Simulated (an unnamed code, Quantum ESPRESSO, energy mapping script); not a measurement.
**MnS (Browneite): J from the energies of magnetic orders**

How strongly do the moments of MnS (Browneite) couple under PBE+U (4 eV), QE, GBRV? The plan is to run several orders and fit a Heisenberg model.

Main program and level: Quantum ESPRESSO 7.5; PBE with U = 4 eV on Mn d, ortho-atomic projectors; plane waves, U on orthogonalised atomic orbitals unless named otherwise, collinear spin, no spin–orbit coupling.

### 1. The structure

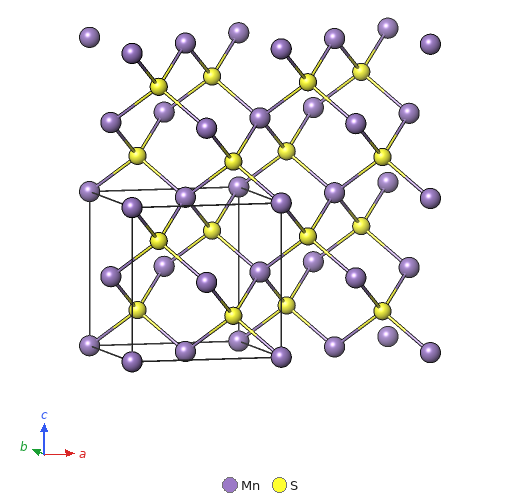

The starting structure, seen slightly off an axis (manganese light purple, sulfur yellow). 2×1×2 cells are drawn. This picture shows the conventional cell, with its axes. Bonds to atoms that aren't drawn are left out. Some periodic images of atoms are drawn too.

The U corrects the self-interaction that lets semilocal functionals spread d and f electrons too far. Its value here is typed, not computed. These runs use Quantum ESPRESSO.

### 2. Probe run

One run in the crystal's own cell, under PBE with U = 3.2 eV on Mn d, ortho-atomic projectors, Quantum ESPRESSO with GBRV potentials, shows which elements keep a moment. Transition or f elements with 0.3 μB or more enter the spin model; moments induced on other atoms do not.

The input, pw.in:

```
&control
  calculation = 'scf'
  prefix = 'pw'
  outdir = './tmp/'
  pseudo_dir = './pseudo/'
  verbosity = 'low'
/
&system
  ibrav = 0
  nat = 2
  ntyp = 2
  ecutwfc = 45
  ecutrho = 360
  nbnd = 21
  occupations = 'smearing'
  smearing = 'fd'
  degauss = 0.00367493
  nspin = 2
  starting_magnetization(1) = 0.3000
/
&electrons
  conv_thr = 5.0e-09
  electron_maxstep = 120
  mixing_beta = 0.3
  mixing_mode = 'plain'
/
ATOMIC_SPECIES
  Mn 54.9380 Mn.upf
  S 32.0600 S.upf
CELL_PARAMETERS angstrom
  0.00000000 2.80000000 2.80000000
  2.80000000 0.00000000 2.80000000
  2.80000000 2.80000000 0.00000000
ATOMIC_POSITIONS crystal
  Mn 0.00000000 0.00000000 0.00000000
  S 0.25000000 0.25000000 0.25000000
K_POINTS automatic
  7 7 7 0 0 0
HUBBARD {ortho-atomic}
U Mn-3d 3.2
```

Started as:

```sh
OMP_NUM_THREADS=1 mpirun -n 4 pw.x -nk 4 -in pw.in > pw.out
```

The log of the run:

```text
Program PWSCF v.7.5 starts
[...]
unit-cell volume          =     296.2789 (a.u.)^3
     number of atoms/cell      =            2
[...]
number of electrons       =        21.00
     number of Kohn-Sham states=           21
     kinetic-energy cutoff     =      45.0000  Ry
     charge density cutoff     =     360.0000  Ry
     scf convergence threshold =      5.0E-09
[...]
Exchange-correlation=  SLA  PW   PBX  PBC
[...]
Hubbard projectors: ortho-atomic
     Hubbard parameters of DFT+U (Dudarev formulation) in eV:
[...]
atomic species   magnetization
[...]
24 Sym. Ops. (no inversion) found
[...]
number of k points=    20  Fermi-Dirac smearing, width (Ry)=  0.0037
[...]
Number of occupied Hubbard levels =    5.0000
     Atomic wfc used for Hubbard projectors are orthogonalized
[...]
iteration #  1     ecut=    45.00 Ry     beta= 0.30
[...]
Number of occupied Hubbard levels =    4.9618
     total energy              =    -235.22566380 Ry
     estimated scf accuracy    <       0.54623429 Ry
     total magnetization       =     5.00 Bohr mag/cell
     absolute magnetization    =     5.00 Bohr mag/cell
     iteration #  2     ecut=    45.00 Ry     beta= 0.30
[...]
total energy              =    -235.32844967 Ry
     estimated scf accuracy    <       0.02107044 Ry
     total magnetization       =     5.00 Bohr mag/cell
     absolute magnetization    =     5.00 Bohr mag/cell
     iteration #  3     ecut=    45.00 Ry     beta= 0.30
[...]
total energy              =    -235.33554769 Ry
     estimated scf accuracy    <       0.00989987 Ry
     total magnetization       =     5.00 Bohr mag/cell
     absolute magnetization    =     5.00 Bohr mag/cell
[...]
total energy              =    -235.33643138 Ry
[...]
iteration #  9     ecut=    45.00 Ry     beta= 0.30
[...]
total energy              =    -235.33643151 Ry
     estimated scf accuracy    <       0.00000001 Ry
     total magnetization       =     5.00 Bohr mag/cell
     absolute magnetization    =     5.00 Bohr mag/cell
     iteration # 10     ecut=    45.00 Ry     beta= 0.30
[...]
Magnetic moment per site  (integrated on atomic sphere of radius R)
     atom   1 (R=0.253)  charge= 12.9111  magn=  4.3379
     atom   2 (R=0.253)  charge=  4.2477  magn=  0.0640
     End of self-consistent calculation
     =================== HUBBARD OCCUPATIONS ===================
[...]
Number of occupied Hubbard levels =    5.2379
 ------ SPIN UP ------------
          k = 0.0000 0.0000 0.0000 (  1459 PWs)   bands (ev):
   -74.9311 -43.6594 -43.6594 -43.6594  -6.3015   1.3525   1.3525   1.3525
     2.4405   2.4405   7.2429   7.2429   7.2429   8.4339  13.2528  13.2528
[...]
k = 0.1010 0.1010-0.1010 (  1492 PWs)   bands (ev):
   -74.9311 -43.6602 -43.6596 -43.6596  -6.1913   1.3159   1.4055   1.4055
[...]
k = 0.2020 0.2020-0.2020 (  1507 PWs)   bands (ev):
[...]
k = 0.3030 0.3030-0.3030 (  1495 PWs)   bands (ev):
[...]
k = 0.2020-0.0000 0.0000 (  1499 PWs)   bands (ev):
[...]
k =-0.2020-0.4041 0.4041 (  1507 PWs)   bands (ev):
[...]
k =-0.1010-0.3030 0.3030 (  1511 PWs)   bands (ev):
[...]
k =-0.0000-0.2020 0.2020 (  1498 PWs)   bands (ev):
[...]
k = 0.4041-0.0000 0.0000 (  1495 PWs)   bands (ev):
[...]
k = 0.0000-0.4041 0.4041 (  1516 PWs)   bands (ev):
[...]
k = 0.4041 0.2020 0.0000 (  1506 PWs)   bands (ev):
[...]
------ SPIN DOWN ----------
          k = 0.0000 0.0000 0.0000 (  1459 PWs)   bands (ev):
[...]
k = 0.4041 0.2020-0.2020 (  1503 PWs)   bands (ev):
[...]
k = 0.5051 0.1010-0.1010 (  1506 PWs)   bands (ev):
[...]
k = 0.0000-0.4041 0.4041 (  1516 PWs)   bands (ev):
[...]
k = 0.6061-0.0000 0.0000 (  1524 PWs)   bands (ev):
[...]
k = 0.4041 0.2020 0.0000 (  1506 PWs)   bands (ev):
[...]
k =-0.1010-0.5051 0.7071 (  1515 PWs)   bands (ev):
[...]
17.0977  18.8045  20.5450  20.9022  21.6166
          k =-0.0000-0.4041 0.6061 (  1513 PWs)   bands (ev):
   -69.8382 -38.6818 -38.6808 -38.6796  -5.1652   3.0923   3.3493   4.2191
     8.5418   9.3664   9.9381  10.2836  10.6756  13.4682  14.3820  15.3673
    16.0637  18.9395  19.8219  21.6179  22.0035
     the Fermi energy is     7.7570 ev
!    total energy              =    -235.33643159 Ry
     estimated scf accuracy    <          4.4E-09 Ry
     smearing contrib. (-TS)   =      -0.00000003 Ry
     internal energy E=F+TS    =    -235.33643156 Ry
     The total energy is F=E-TS. E is the sum of the following terms:
     one-electron contribution =    -157.79151581 Ry
     hartree contribution      =      84.35845439 Ry
     xc contribution           =     -35.22107834 Ry
     ewald contribution        =    -126.71880431 Ry
     Hubbard energy            =       0.03651251 Ry
     total magnetization       =     5.00 Bohr mag/cell
     absolute magnetization    =     5.00 Bohr mag/cell
     convergence has been achieved in  10 iterations
=------------------------------------------------------------------------------=
   JOB DONE.
=------------------------------------------------------------------------------=
```

Elapsed: 8.9 s, on 4 MPI ranks of Intel Xeon Platinum 8559C (Emerald Rapids), shared host; peak memory 0.42 GiB.

Spin moment in the sphere by atom:

| atom | spin moment in the sphere (μB) |
| --- | --- |
| Mn1 | 4.34 |
| S2 | 0.06 |

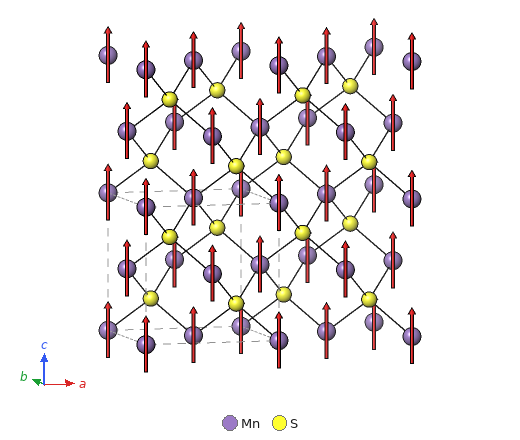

Spin moment in the sphere as arrows, the longest 4.34 μB. Up and down stand for the sign. Arrows give size and sign along the axis of quantisation, drawn up and down the page. Bonds to atoms that aren't drawn are left out. 2×1×2 conventional cells are drawn. Some periodic images of atoms are drawn too.

The run ends ferromagnetic; Mn carries the moments.

### 3. Parallel start in cell A (4 atoms)

Each cell gets its own parallel run on the same mesh, so that most of the mesh error cancels in the differences.

The potential files are GBRV's for PBE; pw.x takes the functional from them.

The input, pw.in:

```
&control
  calculation = 'scf'
  prefix = 'pw'
  outdir = './tmp/'
  pseudo_dir = './pseudo/'
  verbosity = 'low'
/
&system
  ibrav = 0
  nat = 4
  ntyp = 2
  ecutwfc = 45
  ecutrho = 360
  nbnd = 38
  occupations = 'smearing'
  smearing = 'fd'
  degauss = 0.00367493
  nspin = 2
  starting_magnetization(1) = 0.3000
/
&electrons
  conv_thr = 1.0e-08
  electron_maxstep = 120
  mixing_beta = 0.3
  mixing_mode = 'plain'
/
ATOMIC_SPECIES
  Mn 54.9380 Mn.upf
  S 32.0600 S.upf
CELL_PARAMETERS angstrom
  0.00000000 -2.80000000 -2.80000000
  0.00000000 2.80000000 -2.80000000
  5.60000000 0.00000000 0.00000000
ATOMIC_POSITIONS crystal
  Mn 0.50000000 0.50000000 0.50000000
  Mn 0.00000000 0.00000000 0.00000000
  S 0.00000000 0.50000000 0.75000000
  S 0.50000000 0.00000000 0.25000000
K_POINTS automatic
  5 5 4 0 0 0
HUBBARD {ortho-atomic}
U Mn-3d 4
```

The log of the run:

```text
[banner, memory and clock lines left out]
Program PWSCF v.7.5 starts
[...]
unit-cell volume          =     592.5578 (a.u.)^3
     number of atoms/cell      =            4
[...]
number of electrons       =        42.00
     number of Kohn-Sham states=           38
     kinetic-energy cutoff     =      45.0000  Ry
     charge density cutoff     =     360.0000  Ry
     scf convergence threshold =      1.0E-08
[...]
Exchange-correlation=  SLA  PW   PBX  PBC
[...]
Hubbard projectors: ortho-atomic
     Hubbard parameters of DFT+U (Dudarev formulation) in eV:
[...]
atomic species   magnetization
[...]
8 Sym. Ops. (no inversion) found
[...]
number of k points=    18  Fermi-Dirac smearing, width (Ry)=  0.0037
[...]
Number of occupied Hubbard levels =   10.0000
     Atomic wfc used for Hubbard projectors are orthogonalized
[...]
iteration #  1     ecut=    45.00 Ry     beta= 0.30
[...]
Number of occupied Hubbard levels =    9.9459
     total energy              =    -470.45642007 Ry
     estimated scf accuracy    <       1.03397065 Ry
     total magnetization       =    10.00 Bohr mag/cell
     absolute magnetization    =    10.00 Bohr mag/cell
     iteration #  2     ecut=    45.00 Ry     beta= 0.30
[...]
total energy              =    -470.63735584 Ry
     estimated scf accuracy    <       0.04784505 Ry
     total magnetization       =    10.00 Bohr mag/cell
     absolute magnetization    =    10.00 Bohr mag/cell
     iteration #  3     ecut=    45.00 Ry     beta= 0.30
[...]
total energy              =    -470.65336654 Ry
     estimated scf accuracy    <       0.01970124 Ry
     total magnetization       =    10.00 Bohr mag/cell
     absolute magnetization    =    10.00 Bohr mag/cell
     iteration #  4     ecut=    45.00 Ry     beta= 0.30
[...]
total energy              =    -470.65465271 Ry
     estimated scf accuracy    <       0.00254745 Ry
     total magnetization       =    10.00 Bohr mag/cell
     absolute magnetization    =    10.00 Bohr mag/cell
     iteration #  5     ecut=    45.00 Ry     beta= 0.30
[...]
total energy              =    -470.65507794 Ry
     estimated scf accuracy    <       0.00016473 Ry
     total magnetization       =    10.00 Bohr mag/cell
     absolute magnetization    =    10.00 Bohr mag/cell
     iteration #  6     ecut=    45.00 Ry     beta= 0.30
[...]
total energy              =    -470.65512314 Ry
     estimated scf accuracy    <       0.00003774 Ry
     total magnetization       =    10.00 Bohr mag/cell
     absolute magnetization    =    10.00 Bohr mag/cell
     iteration #  7     ecut=    45.00 Ry     beta= 0.30
[...]
total energy              =    -470.65513823 Ry
     estimated scf accuracy    <       0.00004555 Ry
     total magnetization       =    10.00 Bohr mag/cell
     absolute magnetization    =    10.00 Bohr mag/cell
     iteration #  8     ecut=    45.00 Ry     beta= 0.30
[...]
total energy              =    -470.65514817 Ry
     estimated scf accuracy    <       0.00000026 Ry
     total magnetization       =    10.00 Bohr mag/cell
     absolute magnetization    =    10.00 Bohr mag/cell
     iteration #  9     ecut=    45.00 Ry     beta= 0.30
[...]
total energy              =    -470.65514856 Ry
     estimated scf accuracy    <       0.00000008 Ry
     total magnetization       =    10.00 Bohr mag/cell
     absolute magnetization    =    10.00 Bohr mag/cell
     iteration # 10     ecut=    45.00 Ry     beta= 0.30
[...]
Magnetic moment per site  (integrated on atomic sphere of radius R)
     atom   1 (R=0.253)  charge= 12.9050  magn=  4.3634
     atom   2 (R=0.253)  charge= 12.9056  magn=  4.3637
     atom   3 (R=0.253)  charge=  4.2532  magn=  0.0494
     atom   4 (R=0.253)  charge=  4.2532  magn=  0.0494
     End of self-consistent calculation
     =================== HUBBARD OCCUPATIONS ===================
     ------------------------ ATOM    1 ------------------------
     Tr[ns(  1)] (up, down, total) =   4.95761  0.26095  5.21856
     Atomic magnetic moment for atom   1 =   4.69666
     SPIN  1
     eigenvalues:
       0.989  0.989  0.989  0.996  0.996
     eigenvectors (columns):
      -0.000 -0.000  0.000  0.500 -0.866
       0.000 -0.235  0.972 -0.000  0.000
       1.000  0.000 -0.000 -0.000 -0.000
      -0.000  0.000 -0.000 -0.866 -0.500
      -0.000  0.972  0.235  0.000 -0.000
     occupation matrix ns (before diag.):
       0.996 -0.000  0.000  0.000  0.000
      -0.000  0.989 -0.000  0.000  0.000
       0.000 -0.000  0.989  0.000  0.000
       0.000  0.000  0.000  0.996 -0.000
[...]
SPIN  2
     eigenvalues:
[...]
eigenvectors (columns):
[...]
occupation matrix ns (before diag.):
[...]
------------------------ ATOM    2 ------------------------
     Tr[ns(  2)] (up, down, total) =   4.95761  0.26095  5.21856
     Atomic magnetic moment for atom   2 =   4.69666
     SPIN  1
     eigenvalues:
[...]
eigenvectors (columns):
[...]
occupation matrix ns (before diag.):
[...]
SPIN  2
     eigenvalues:
[...]
eigenvectors (columns):
[...]
occupation matrix ns (before diag.):
       0.022 -0.000  0.000  0.000  0.000
      -0.000  0.072 -0.000  0.000  0.000
       0.000 -0.000  0.072  0.000  0.000
       0.000  0.000  0.000  0.022 -0.000
       0.000  0.000  0.000 -0.000  0.072
     Number of occupied Hubbard levels =   10.4371
 ------ SPIN UP ------------
          k = 0.0000 0.0000 0.0000 (  2983 PWs)   bands (ev):
   -74.9949 -74.9948 -43.7252 -43.7232 -43.7232 -43.7219 -43.7218 -43.7218
    -6.2712  -5.4723   0.8030   1.0086   1.0086   1.0090   1.7479   1.7479
     1.9943   1.9945   2.1888   2.2625   3.3567   4.6491   4.6491   7.1680
     7.1680   7.1684   8.4441  10.0542  11.7157  13.2553  13.2553  13.2561
    16.6387  18.0282  18.0286  18.1645  18.1645  18.9170
          k = 0.1768 0.0000 0.0000 (  3015 PWs)   bands (ev):
   -74.9949 -74.9948 -43.7247 -43.7230 -43.7230 -43.7225 -43.7220 -43.7220
    -6.1599  -5.5941   0.8227   0.9558   1.0845   1.0845   1.5903   1.5903
     1.9474   1.9777   2.0224   2.1599   4.0442   5.0128   5.0128   6.3040
     6.7524   6.7524   9.5109  10.2659  11.8445  12.6968  13.7738  13.7738
    15.7406  16.3670  16.7715  16.7715  18.1266  18.7434
          k =-0.3536 0.0000-0.0000 (  2982 PWs)   bands (ev):
   -74.9949 -74.9949 -43.7236 -43.7236 -43.7225 -43.7225 -43.7225 -43.7225
    -5.8826  -5.8826   0.8665   0.8665   1.3009   1.3009   1.3009   1.3009
[...]
15.0596  15.0596  15.0596  15.0596  18.3996  18.3996
          k = 0.0000 0.1414-0.1414 (  2996 PWs)   bands (ev):
[...]
15.7880  16.3497  16.8021  17.1080  17.5142  19.1129
          k = 0.1768 0.1414-0.1414 (  3014 PWs)   bands (ev):
[...]
14.5740  15.5980  16.9434  17.3290  17.5216  18.5372
          k =-0.3536 0.1414-0.1414 (  3008 PWs)   bands (ev):
[...]
14.5248  14.5248  16.6856  16.6856  18.5407  18.5407
          k = 0.0000 0.2828-0.2828 (  3028 PWs)   bands (ev):
[...]
14.4402  14.9071  16.4062  17.5402  17.7644  18.9140
          k = 0.1768 0.2828-0.2828 (  3010 PWs)   bands (ev):
[...]
14.3456  14.8187  17.3956  18.1281  18.3028  18.5599
          k =-0.3536 0.2828-0.2828 (  3004 PWs)   bands (ev):
[...]
14.3694  14.3695  18.1724  18.1724  18.8280  18.8281
          k = 0.0000 0.0000-0.2828 (  3009 PWs)   bands (ev):
[...]
14.5502  14.9687  15.3630  18.2736  18.5498  20.1662
          k = 0.1768 0.0000-0.2828 (  3025 PWs)   bands (ev):
[...]
k =-0.3536 0.0000-0.2828 (  3034 PWs)   bands (ev):
[...]
k = 0.0000 0.1414-0.4243 (  3027 PWs)   bands (ev):
[...]
k = 0.1768 0.1414-0.4243 (  3028 PWs)   bands (ev):
[...]
k =-0.3536 0.1414-0.4243 (  3016 PWs)   bands (ev):
[...]
k = 0.0000 0.0000-0.5657 (  3048 PWs)   bands (ev):
[...]
k = 0.1768 0.0000-0.5657 (  3029 PWs)   bands (ev):
[...]
k =-0.3536 0.0000-0.5657 (  3028 PWs)   bands (ev):
[...]
------ SPIN DOWN ----------
          k = 0.0000 0.0000 0.0000 (  2983 PWs)   bands (ev):
[...]
k = 0.1768 0.0000 0.0000 (  3015 PWs)   bands (ev):
[...]
k =-0.3536 0.0000-0.0000 (  2982 PWs)   bands (ev):
[...]
k =-0.3536 0.1414-0.1414 (  3008 PWs)   bands (ev):
[...]
k =-0.3536 0.2828-0.2828 (  3004 PWs)   bands (ev):
[...]
k = 0.1768 0.0000-0.2828 (  3025 PWs)   bands (ev):
[...]
k =-0.3536 0.0000-0.2828 (  3034 PWs)   bands (ev):
[...]
k = 0.0000 0.1414-0.4243 (  3027 PWs)   bands (ev):
[...]
k = 0.1768 0.1414-0.4243 (  3028 PWs)   bands (ev):
[...]
15.8977  16.3065  18.0554  18.4019  19.6891  19.7124
          k =-0.3536 0.1414-0.4243 (  3016 PWs)   bands (ev):
[...]
15.7850  15.7850  18.6925  18.6926  19.5989  19.5990
          k = 0.0000 0.0000-0.5657 (  3048 PWs)   bands (ev):
[...]
17.3391  18.1201  18.1202  19.0720  19.5118  20.3269
          k = 0.1768 0.0000-0.5657 (  3029 PWs)   bands (ev):
[...]
10.7915  10.8467  12.9014  13.0054  13.9679  14.2064  15.5553  16.4164
    16.8853  17.3455  18.1891  18.3264  19.7321  20.3182
          k =-0.3536 0.0000-0.5657 (  3028 PWs)   bands (ev):
   -69.8689 -69.8689 -38.7116 -38.7116 -38.7105 -38.7105 -38.7093 -38.7093
    -5.1670  -5.1670   3.0797   3.0798   3.4109   3.4109   4.3041   4.3041
     8.8944   8.8944   9.6853   9.6853  10.2607  10.2607  10.6402  10.6402
    11.0306  11.0306  13.7560  13.7561  14.1556  14.1557  14.9333  14.9333
    16.4173  16.4173  18.6286  18.6287  19.6065  19.6065
     the Fermi energy is     7.8108 ev
!    total energy              =    -470.65514872 Ry
     estimated scf accuracy    <          3.5E-09 Ry
     smearing contrib. (-TS)   =      -0.00000001 Ry
     internal energy E=F+TS    =    -470.65514871 Ry
     The total energy is F=E-TS. E is the sum of the following terms:
     one-electron contribution =    -315.49792561 Ry
     hartree contribution      =     168.64816617 Ry
     xc contribution           =     -70.45195156 Ry
     ewald contribution        =    -253.43760863 Ry
     Hubbard energy            =       0.08417091 Ry
     total magnetization       =    10.00 Bohr mag/cell
     absolute magnetization    =    10.00 Bohr mag/cell
     convergence has been achieved in  10 iterations
```

Wall time 24 s (4 MPI ranks); peak memory 0.56 GiB; 95 s of CPU time.

Spin moment in the sphere by atom:

```
atom  spin moment in the sphere (μB)
 Mn1                            4.36
 Mn2                            4.36
  S3                            0.05
  S4                            0.05
```

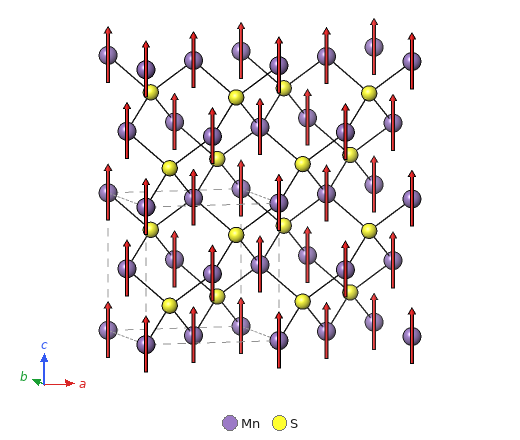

Spin moment in the sphere as arrows, the longest 4.36 μB. Up and down stand for the sign. Arrows give size and sign along the axis of quantisation, drawn up and down the page. Bonds to atoms that aren't drawn are left out. 2×1×2 conventional cells are drawn. Some periodic images of atoms are drawn too.

The run ends ferromagnetic.

[end of part 1 of 3]

[Logs and program files are shortened in this print: banners, set-up blocks, solver, clock and traceback lines can be left out without a mark of their own.]

[Logs are printed without paths, hosts, clocks, repeated set-up lines and the standing remarks that a program may print on its own settings, such as how far it seeks lower states.]

[Hosts, paths, dates, database ids (printed as entryN), source tags and the programs' standing remarks are cut or masked in the printed files.]

[Where a cell is said to come from a database of computed structures, the database is the Materials Project.]
